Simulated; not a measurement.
**Single-point calculation, with input and output: LaCr2Si2C**

The run: single-point calculation of LaCr2Si2C (P4/mmm, 6 atoms in the cell). Method and program: DFT PBEsol, scalar-relativistic, plane waves, PAW, spin-polarised.

The structure derives from a Materials Project entry. Figures and captions count atoms from 1; the log counts them from 0 in places.

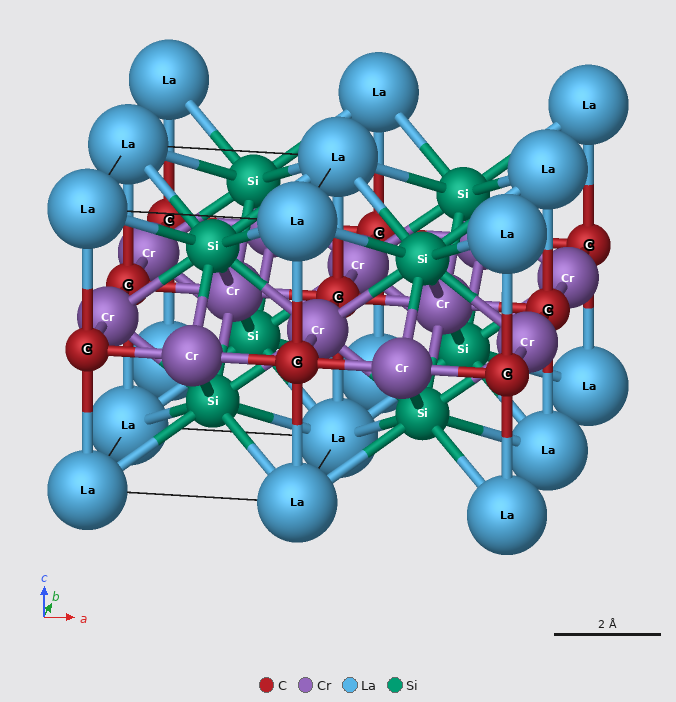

*The structure as given in the input (ball-and-stick view of the cell of the calculation, repeated 2 × 2 × 1, seen at an oblique angle). An atom can appear more than once, as a periodic image.*

The input:
```yaml
crystal:
  lattice:
    - [4.03408398, 0.0, 0.0]
    - [0.0, 4.03408398, 0.0]
    - [0.0, 0.0, 5.57749254]
  atoms:
    - { symbol: C, position: [0.0, 0.0, 0.5] }
    - { symbol: Cr, position: [0.0, 0.5, 0.5], spin: 2.0 }
    - { symbol: Cr, position: [0.5, 0.0, 0.5], spin: 2.0 }
    - { symbol: La, position: [0.0, 0.0, 0.0] }
    - { symbol: Si, position: [0.5, 0.5, 0.77530299] }
    - { symbol: Si, position: [0.5, 0.5, 0.22469701] }
basis:
  ecutwfc: 420
kpoints:
  mp_grid: { grid: [4, 4, 4] }
hamiltonian:
  xc: pbesol
scf:
  occupations: { method: gaussian, width: 0.1 }
  lower_state_search: "off"
output:
  forces: true
  stress: true
  eigenvalues: true
  populations: true
magnetization:
  spin_polarized: true
```

Machine: 8 threads of Arm Neoverse V2, 24 GiB of memory available, shared host.

Launched with:
```bash
dft run input.yaml --threads 8 --pin off --max-ram 14336MiB --backend cpu --events-out ev --progress --plain --runs-dir out
```

Log:
```
La: projections on atomic orbitals take those of the free atom [Kr 4d10] 4f0 5s2 5p6 5d1 6s2, of charge +0.00 (hamiltonian.pseudopotentials.projection_atoms); the dataset's partial waves leave at most 1.9e-5 of an orbital's norm unspanned inside its sphere
Engine: dft, aarch64-unknown-linux-gnu
Pseudopotentials: kind: paw
Pseudopotential: C, paw, valence charge 4, recommended cutoff 420 eV (normal), C.paw
Pseudopotential: Cr, paw, valence charge 14, recommended cutoff 420 eV (normal), Cr.paw
Pseudopotential: La, paw, valence charge 11, recommended cutoff 420 eV (normal), La.paw
Pseudopotential: Si, paw, valence charge 4, recommended cutoff 420 eV (normal), Si.paw
Functional definition: PBEsol
  exchange = pbesol_x
  correlation = pbesol_c
Crystal: 6 atoms, lattice volume = 90.767 Å³
Basis set: ecut = 420 eV, 1787 PW (Γ), exchange–correlation on 54×54×80 points (8 copies of the dense FFT grid, shifted against one another)
Bands: 34, of which v1, the nominal top of the filled ones, is band 26 counted from 1 (25 counted from 0)
Symmetry: 16 space group operations
Space group: P4/mmm (ITA 123), of the structure as read, at distance tolerance 4.5e-5 Å
Magnetic group: BNS 123.339 (UNI 999), of the structure as read, at distance tolerance 4.5e-5 Å
k-points: 18 of 64
Non-local potential: C, projectors of the file, l = 0: 2, l = 1: 2, l = 2: 1
Non-local potential: Cr, projectors of the file, l = 0: 3, l = 1: 2, l = 2: 3, l = 3: 1
Non-local potential: La, projectors of the file, l = 0: 3, l = 1: 2, l = 2: 2, l = 3: 3
Non-local potential: Si, projectors of the file, l = 0: 2, l = 1: 2, l = 2: 2
PAW form: soft (Blöchl's): semilocal exchange-correlation on the pseudo side does not see the compensation charge
PAW frozen core: C, regenerated for the run's functional, and the local potential with it (the file was generated under x = pbe(κ = 0.804, μ = 0.2195149727645171), c = pbe(β = 0.06672455060314922))
PAW frozen core: Cr, regenerated for the run's functional, and the local potential with it (the file was generated under x = pbe(κ = 0.804, μ = 0.2195149727645171), c = pbe(β = 0.06672455060314922))
PAW frozen core: La, regenerated for the run's functional, and the local potential with it (the file was generated under x = pbe(κ = 0.804, μ = 0.2195149727645171), c = pbe(β = 0.06672455060314922))
PAW frozen core: Si, regenerated for the run's functional, and the local potential with it (the file was generated under x = pbe(κ = 0.804, μ = 0.2195149727645171), c = pbe(β = 0.06672455060314922))
PAW one-centre angular grid: C, 110 points (default); XC on 64 Gauss nodes
PAW one-centre angular grid: Cr, 590 points (default); XC on 64 Gauss nodes
PAW one-centre angular grid: La, 590 points (default); XC on 64 Gauss nodes
PAW one-centre angular grid: Si, 110 points (default); XC on 64 Gauss nodes
Initial density: superposition of atomic densities (chi_scale 0.1, normalization cell, long waves kept (reshape's long-wave potential 0.04 eV rms))
Starting moments: Σ|m| = 4 μB on 2 of 6 sites
Initial wavefunctions: pseudopotential atomic-orbital guess
Functional: x = pbesol(κ = 0.804, μ = 0.12345679012345678), c = pbesol(β = 0.046)
SCF iter   1: F=—  HF=-14369.239888 eV  |F-HF|=—  |Δ(HF+E_count)|=         —  Δρ=2.66e-1 (↑2.66e-1 ↓1.17e-1)  dr2=2.33e2  dr2_m=6.41e0  M=0.763 μB ∫|m|=0.975 μB  β_m=0.30  ethr=3.10e-3  ⟨swp⟩=5.7  Hψ=4649  notcnv=0
preconditioner: auto → Kerker (q_TF=auto, 2.478 Å⁻¹)  [metal: Δε(μ)=0.004 eV  Ē_g=7.831 eV  σ=0.100 eV  W_gap=0.02  n_scr=28 (ndim 8)  ℏωp=22.4 eV  f_vac=0.000  D(μ)=10.73/eV (n_scr^D=144)]
spin=Collinear: Kerker preconditioning applied to the charge; magnetization (m = ρ↑ − ρ↓) channel mixes plain (no charge-response kernel on spin).
SCF iter   2: F=—  HF=-14354.018596 eV  |F-HF|=—  |Δ(HF+E_count)|=    1.52e1  Δρ=6.85e-2 (↑5.29e-2 ↓6.85e-2)  dr2=1.19e1  dr2_m=1.78e-1  M=2.219 μB ∫|m|=2.837 μB  β_m=0.30  ethr=3.10e-3  ⟨swp⟩=7.9  Hψ=6114  notcnv=0  defer=14
SCF iter   3: F=—  HF=-14352.604494 eV  |F-HF|=—  |Δ(HF+E_count)|=    1.41e0  Δρ=3.27e-2 (↑3.27e-2 ↓2.42e-2)  dr2=2.09e0  dr2_m=2.29e-1  M=2.163 μB ∫|m|=2.625 μB  β_m=0.30  ethr=3.10e-3  ⟨swp⟩=4.1  Hψ=2954  notcnv=0  defer=71
SCF iter   4: F=—  HF=-14352.308591 eV  |F-HF|=—  |Δ(HF+E_count)|=   2.96e-1  Δρ=2.01e-2 (↑1.95e-2 ↓2.01e-2)  dr2=7.95e-1  dr2_m=9.93e-2  M=2.159 μB ∫|m|=2.676 μB  β_m=1.00  ethr=3.10e-3  ⟨swp⟩=2.6  Hψ=1679  notcnv=0  defer=75
SCF iter   5: F=—  HF=-14352.043075 eV  |F-HF|=—  |Δ(HF+E_count)|=   2.66e-1  Δρ=6.16e-3 (↑6.16e-3 ↓5.25e-3)  dr2=1.29e-1  dr2_m=1.43e-3  M=2.115 μB ∫|m|=2.744 μB  β_m=1.00  ethr=1.56e-3  ⟨swp⟩=4.9  Hψ=2969  notcnv=0  defer=92
SCF iter   6: F=—  HF=-14352.038931 eV  |F-HF|=—  |Δ(HF+E_count)|=   4.14e-3  Δρ=3.04e-3 (↑2.94e-3 ↓3.04e-3)  dr2=3.63e-2  dr2_m=1.81e-4  M=2.105 μB ∫|m|=2.741 μB  β_m=0.30  ethr=2.54e-4  ⟨swp⟩=2.2  Hψ=1506  notcnv=0  defer=92
SCF iter   7: F=—  HF=-14352.035274 eV  |F-HF|=—  |Δ(HF+E_count)|=   3.66e-3  Δρ=1.04e-3 (↑1.04e-3 ↓9.34e-4)  dr2=1.45e-3  dr2_m=4.73e-4  M=2.102 μB ∫|m|=2.720 μB  β_m=0.30  ethr=7.11e-5  ⟨swp⟩=3.1  Hψ=1849  notcnv=0  defer=92
SCF iter   8: F=—  HF=-14352.035807 eV  |F-HF|=—  |Δ(HF+E_count)|=   5.33e-4  Δρ=1.22e-3 (↑1.22e-3 ↓6.97e-4)  dr2=6.74e-4  dr2_m=6.92e-4  M=2.092 μB ∫|m|=2.704 μB  β_m=0.30  ethr=2.84e-6  ⟨swp⟩=2.0  Hψ=1870  notcnv=0  defer=92
SCF iter   9: F=—  HF=-14352.036494 eV  |F-HF|=—  |Δ(HF+E_count)|=   6.87e-4  Δρ=1.30e-3 (↑1.30e-3 ↓7.06e-4)  dr2=5.66e-4  dr2_m=8.10e-4  M=2.082 μB ∫|m|=2.690 μB  β_m=0.30  ethr=1.32e-6  ⟨swp⟩=2.3  Hψ=1636  notcnv=0  defer=92
SCF iter  10: F=—  HF=-14352.037019 eV  |F-HF|=—  |Δ(HF+E_count)|=   5.25e-4  Δρ=9.63e-4 (↑9.63e-4 ↓9.28e-4)  dr2=5.05e-6  dr2_m=7.42e-4  M=2.074 μB ∫|m|=2.679 μB  β_m=0.30  ethr=1.11e-6  ⟨swp⟩=2.1  Hψ=1609  notcnv=0  defer=92
SCF iter  11: F=—  HF=-14352.037386 eV  |F-HF|=—  |Δ(HF+E_count)|=   3.66e-4  Δρ=9.39e-4 (↑9.39e-4 ↓9.10e-4)  dr2=2.11e-6  dr2_m=7.10e-4  M=2.067 μB ∫|m|=2.668 μB  β_m=0.30  ethr=9.90e-9  ⟨swp⟩=3.1  Hψ=2394  notcnv=0  defer=95
SCF iter  12: F=—  HF=-14352.037650 eV  |F-HF|=—  |Δ(HF+E_count)|=   2.64e-4  Δρ=9.01e-4 (↑9.01e-4 ↓8.55e-4)  dr2=4.18e-6  dr2_m=6.39e-4  M=2.060 μB ∫|m|=2.658 μB  β_m=0.30  ethr=4.13e-9  ⟨swp⟩=3.1  Hψ=2388  notcnv=0  defer=95
SCF iter  13: F=—  HF=-14352.037839 eV  |F-HF|=—  |Δ(HF+E_count)|=   1.89e-4  Δρ=8.23e-4 (↑8.23e-4 ↓8.04e-4)  dr2=4.01e-6  dr2_m=5.48e-4  M=2.054 μB ∫|m|=2.649 μB  β_m=0.30  ethr=4.13e-9  ⟨swp⟩=3.1  Hψ=2317  notcnv=0  defer=95
SCF iter  14: F=—  HF=-14352.037977 eV  |F-HF|=—  |Δ(HF+E_count)|=   1.37e-4  Δρ=7.76e-4 (↑7.76e-4 ↓7.25e-4)  dr2=3.56e-6  dr2_m=4.68e-4  M=2.049 μB ∫|m|=2.641 μB  β_m=0.30  ethr=4.13e-9  ⟨swp⟩=3.0  Hψ=2312  notcnv=0  defer=95
SCF iter  15: F=—  HF=-14352.038077 eV  |F-HF|=—  |Δ(HF+E_count)|=   1.01e-4  Δρ=7.29e-4 (↑7.29e-4 ↓6.53e-4)  dr2=7.49e-6  dr2_m=3.95e-4  M=2.044 μB ∫|m|=2.633 μB  β_m=0.30  ethr=4.13e-9  ⟨swp⟩=3.1  Hψ=2293  notcnv=0  defer=96
SCF iter  16: F=—  HF=-14352.038153 eV  |F-HF|=—  |Δ(HF+E_count)|=   7.58e-5  Δρ=6.84e-4 (↑6.84e-4 ↓5.84e-4)  dr2=1.29e-5  dr2_m=3.31e-4  M=2.039 μB ∫|m|=2.626 μB  β_m=0.30  ethr=4.13e-9  ⟨swp⟩=2.9  Hψ=2107  notcnv=0  defer=96
SCF iter  17: F=—  HF=-14352.038212 eV  |F-HF|=—  |Δ(HF+E_count)|=   5.91e-5  Δρ=6.53e-4 (↑6.53e-4 ↓5.16e-4)  dr2=2.42e-5  dr2_m=2.80e-4  M=2.035 μB ∫|m|=2.620 μB  β_m=0.30  ethr=4.13e-9  ⟨swp⟩=2.8  Hψ=2062  notcnv=0  defer=96
Mixer restart at iter 17: flushing history
spin-set hold released at iteration 17 (site moments' squared step at or under half its running peak, from the soft ceiling on): the magnetisation degrees of freedom join the quasi-Newton model from the next iteration; the mixer history was flushed
SCF iter  18: F=—  HF=-14352.038253 eV  |F-HF|=—  |Δ(HF+E_count)|=   4.05e-5  Δρ=5.20e-4 (↑4.96e-4 ↓5.20e-4)  dr2=8.67e-6  dr2_m=2.11e-4  M=2.032 μB ∫|m|=2.615 μB  β_m=0.65  ethr=4.13e-9  ⟨swp⟩=2.6  Hψ=2212  notcnv=0  defer=96
SCF iter  19: F=—  HF=-14352.038418 eV  |F-HF|=—  |Δ(HF+E_count)|=   1.65e-4  Δρ=7.83e-4 (↑7.83e-4 ↓9.28e-5)  dr2=6.52e-4  dr2_m=1.35e-4  M=2.017 μB ∫|m|=2.594 μB  β_m=0.21  ethr=4.13e-9  ⟨swp⟩=3.4  Hψ=2429  notcnv=0  defer=96  recentre
SCF iter  20: F=—  HF=-14352.038334 eV  |F-HF|=—  |Δ(HF+E_count)|=   8.42e-5  Δρ=3.81e-4 (↑3.50e-4 ↓3.81e-4)  dr2=6.42e-6  dr2_m=1.09e-4  M=2.022 μB ∫|m|=2.601 μB  β_m=0.44  ethr=4.13e-9  ⟨swp⟩=3.4  Hψ=2525  notcnv=0  defer=96
SCF iter  21: F=—  HF=-14352.038415 eV  |F-HF|=—  |Δ(HF+E_count)|=   8.15e-5  Δρ=9.83e-5 (↑9.73e-5 ↓9.83e-5)  dr2=7.35e-7  dr2_m=7.85e-6  M=2.003 μB ∫|m|=2.572 μB  β_m=0.66  ethr=4.13e-9  ⟨swp⟩=3.4  Hψ=2542  notcnv=0  defer=96
SCF iter  22: F=—  HF=-14352.038610 eV  |F-HF|=—  |Δ(HF+E_count)|=   1.95e-4  Δρ=1.12e-5 (↑1.05e-5 ↓1.12e-5)  dr2=5.23e-8  dr2_m=8.66e-8  M=1.994 μB ∫|m|=2.560 μB  β_m=0.83  ethr=1.96e-10  ⟨swp⟩=11.1  Hψ=8134  notcnv=0
iter 23 did not close the SCF: its close was put off for a magnetic moment that had not settled (scf_convergence_deferred on its scf_iter line)
SCF iter  23: F=-14352.038610 eV  HF=-14352.038610 eV  |F-HF|=4.47e-9  |Δ(HF+E_count)|=   1.68e-7  Δρ=3.58e-6 (↑3.58e-6 ↓2.86e-6)  dr2=6.05e-9  dr2_m=7.43e-9  M=1.993 μB ∫|m|=2.559 μB  β_m=0.92  ethr=1.02e-10  ⟨swp⟩=2.2  Hψ=4249  notcnv=0
SCF iter  24: F=-14352.038610 eV  HF=-14352.038610 eV  |F-HF|=5.58e-10  |Δ(HF+E_count)|=   1.11e-8  Δρ=6.51e-7 (↑6.51e-7 ↓5.76e-7)  dr2=8.17e-10  dr2_m=1.61e-10  M=1.993 μB ∫|m|=2.559 μB  ethr=1.19e-11  ⟨swp⟩=1.2  Hψ=3490  notcnv=0
SCF 1 converged in 24 iterations: F = -14352.038610 eV  dr2 = 8.17e-10
  greatest PAW one-centre occupation: 1.000 electrons in one spin orbital (limit 2), on the Cr atom at site 2 (counted from 0), in its partial waves of l = 0
```

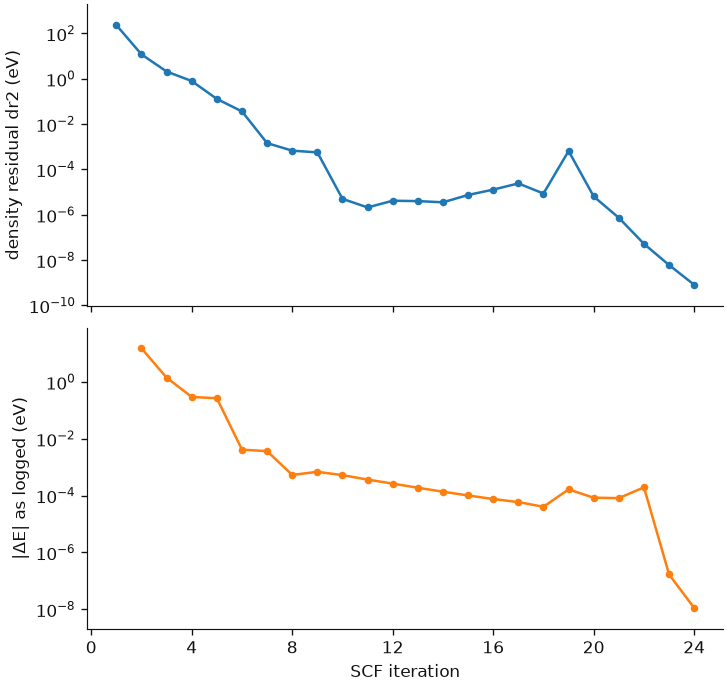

*Convergence of the self-consistent field: density residual dr2 and size of the energy change against the SCF iteration.*

The residual falls unevenly and jumps up by a factor of two or more 2 times on the way down.

```
SCF converged after 24 iterations
Magnetization: 1.9932 μB (26.4966 up, 24.5034 down)
Absolute magnetization: 2.5600 μB (∫|ρ↑−ρ↓|, with the PAW one-centre terms)
Spin contamination: 0.0979 ħ² per cell (⟨S²⟩ above its minimum at these occupations)
Per-site moments (μB) at R_I (Å): [(-0.11847414428917834, 0.832029820875), (0.9130600981759838, 0.832029820875), (0.9130600981759837, 0.832029820875), (-0.009105318568469908, 1.150357836375), (-0.0369025834159398, 1.033927865054127), (-0.03690258341593968, 1.033927865054127)]
Free energy (F): -14352.038610 eV
Harris-Foulkes:  -14352.038610 eV  (|F-HF|=5.58e-10)
Internal energy: -14352.016823 eV  (E = F + TS)
E sigma→0 (E₀):  -14352.027716 eV
Entropy (-TS):   -0.021787 eV (-3.631 meV/atom)
Fermi energy:    13.313579 eV
--- Per-component energies (eV) ---
  E_band       = -384.881954
  E_kinetic    = 1046.734806
  E_local      = -4480.512125  (includes V_loc(G=0)·N_el)
  E_nonlocal   = 335.660221
  E_hartree    = 1962.473404
  E_xc         = -574.741479
  E_vxc        = -658.157745  (∫ρ·V_xc dr)
  E_paw        = -8755.748675  (= ΣΔE_a)
  E_vpaw       = -553.552953  (= ΣTr[D̂ρ^β])
  E_aug_tail   = 0.000691  (compensation charges beyond the density's cutoff)
  E_ewald      = -3886.457396
  E_core_change = 0.573730  (= ΣΔE_core)
  E_smearing   = -0.021787  (= −TS)
  E_closure    = -0.000000  (closes the sum)
  Σ components = -14352.038610   (vs F -14352.038610, Δ=0.00e0)
--- Forces (eV/Å), atoms counted from 1 ---
  atom   1  C      0.00000000     0.00000000     0.00000000
  atom   2  Cr     0.00000000     0.00000000     0.00000000
  atom   3  Cr    -0.00000000     0.00000000     0.00000000
  atom   4  La    -0.00000000    -0.00000000     0.00000000
  atom   5  Si     0.00000000     0.00000000    -0.70436395
  atom   6  Si     0.00000000     0.00000000     0.70436395
  max |Σ_I F_I| component: 1.11e-16 eV/Å
--- Stress (GPa, compression-positive) ---
       -8.630784       0.000000       0.000000
        0.000000      -8.630784       0.000000
        0.000000       0.000000      -9.370369
  P = ⅓ Tr σ = -8.8773 GPa (-88.773 kbar)
--- Band table (eV; the first three rows and the last of 36) ---
  k-point 0 ↑: bands = ["-58.5639", "-58.5304", "-30.1225", "-30.1225", "-30.0756", "-30.0397", "-29.9052", "-29.9052", "-18.6112", "-2.6018", "-2.3279", "-2.3279", "1.3743", "3.8529", "7.5696", "7.8566", "10.2834", "10.2834", "10.6630", "10.6630", "10.8692", "11.3546", "12.0922", "12.6670", "12.8237", "12.8237", "13.4254", "13.7542", "13.7542", "14.5105", "14.5164", "15.4751", "16.0622", "16.0957"]
  k-point 1 ↑: bands = ["-58.5639", "-58.5304", "-30.1225", "-30.1225", "-30.0756", "-30.0397", "-29.9052", "-29.9052", "-18.6102", "-2.7209", "-2.3286", "-2.3286", "1.7706", "4.0001", "6.0217", "9.4141", "10.2964", "10.2964", "10.5899", "10.5899", "10.8793", "11.1558", "11.6512", "12.7944", "12.7944", "13.3384", "13.4014", "13.7176", "14.1291", "14.1291", "14.5103", "15.6753", "15.6753", "15.7887"]
  k-point 2 ↑: bands = ["-58.5639", "-58.5304", "-30.1225", "-30.1225", "-30.0757", "-30.0397", "-29.9052", "-29.9052", "-18.6091", "-2.8286", "-2.3292", "-2.3292", "2.2391", "4.1891", "5.1710", "9.8078", "10.3298", "10.3298", "10.4973", "10.4973", "10.8894", "10.9568", "12.4590", "12.5195", "12.7910", "12.7910", "13.4507", "14.2289", "14.5103", "14.8678", "14.8678", "14.9506", "14.9506", "15.0523"]
  k-point 17 ↓: bands = ["-57.4406", "-57.4406", "-29.2649", "-29.0435", "-28.9948", "-28.7992", "-28.7801", "-28.7801", "-18.5484", "-2.7730", "-2.7730", "-2.5646", "3.9230", "4.4580", "6.1378", "7.3998", "7.3998", "8.8229", "10.5147", "10.5147", "10.8336", "11.7941", "11.7941", "12.8172", "12.8172", "14.1116", "14.5209", "14.6355", "15.3950", "15.3950", "15.8476", "15.8476", "16.0736", "16.1053"]
--- Löwdin populations: 6 sites ---
  site symbol       q [e]    m [muB]
     0      C      4.5611    -0.1886
     1     Cr     13.6178     1.1687
     2     Cr     13.6178     1.1687
     3     La     10.9039    -0.0044
     4     Si      4.0285    -0.0809
     5     Si      4.0285    -0.0809
  spilling = 0.004752 (of n_electrons = 51.000000)
```

File populations.tsv:
```
# site	symbol	l	j	q_up	q_dn
# orbitals = lowdin
# n_electrons = 51.000000
# spilling = 0.004752
# projection_atom_La: [Kr 4d10] 4f0 5s2 5p6 5d1 6s2
0	C	0_2S	-	0.674906	0.689417
0	C	1_2P	-	1.511333	1.685443
1	Cr	0_3S	-	0.991761	0.992042
1	Cr	0_4S	-	0.218671	0.211208
1	Cr	1_3P	-	2.993123	2.993472
1	Cr	2_3D	-	3.189732	2.027835
2	Cr	0_3S	-	0.991761	0.992042
2	Cr	0_4S	-	0.218671	0.211208
2	Cr	1_3P	-	2.993123	2.993472
2	Cr	2_3D	-	3.189732	2.027835
3	La	0_5S	-	0.958518	0.958765
3	La	0_6S	-	0.200380	0.202218
3	La	1_5P	-	2.971731	2.974374
3	La	2_5D	-	1.194330	1.188558
3	La	3_4F	-	0.124810	0.130265
4	Si	0_3S	-	0.610599	0.623880
4	Si	1_3P	-	1.363167	1.430806
5	Si	0_3S	-	0.610599	0.623880
5	Si	1_3P	-	1.363167	1.430806
```

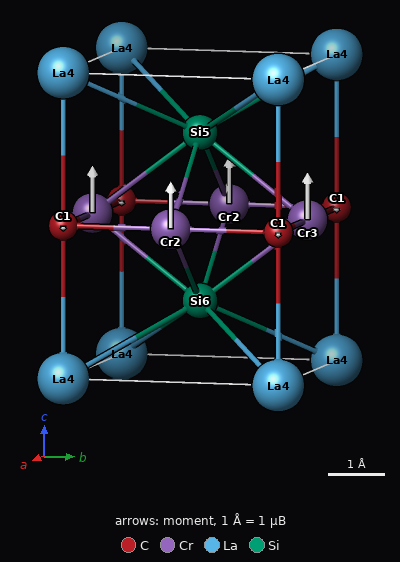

*Magnetic moments of the sites as white arrows (ball-and-stick view of the cell of the calculation, seen slightly off an axis; atoms are numbered from 1 in the order of the input); small moments hardly show. The run is collinear, so the axis drawn is arbitrary.*

Site moments: Cr2, Cr3 (0.91 μB); C1 (−0.12 μB). They are counted near the atoms and needn't add up to the moment of the cell.

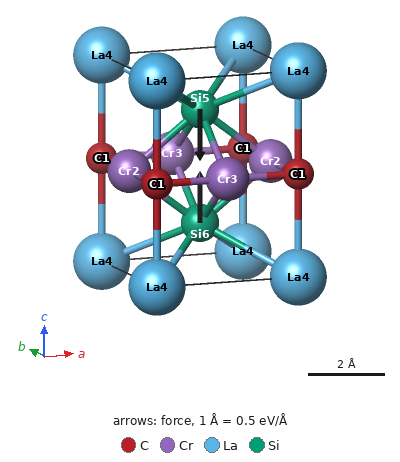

*Forces on the atoms as black arrows (ball-and-stick view of the cell of the calculation, seen slightly off an axis; atoms are numbered from 1 in the order of the input).*

The largest act on Si5, Si6 (0.70 eV/Å). The geometry is not a stationary point of this energy.

Results in brief:

| quantity | value |
| --- | --- |
| outcome | converged |
| space group (tolerance 0.01 Å) | P4/mmm (123) |
| electrons treated | 51 |
| free energy | −14352.0386 eV |
| Fermi energy | 13.314 eV |
| gap on the k-point mesh | none (metallic) |
| net moment of the cell | 1.99 μB |
| integrated absolute moment | 2.56 μB |
| pressure | −8.88 GPa |
| largest force (length of the vector) | 0.704 eV/Å |
| wall time | 3.5 s (CPU time 23 s) |
| peak memory | 0.56 GiB |

Remarks:

The electronic state found may not be the lowest one. The cell is under a tension of 8.9 GPa at this level, so it is not at its equilibrium volume.
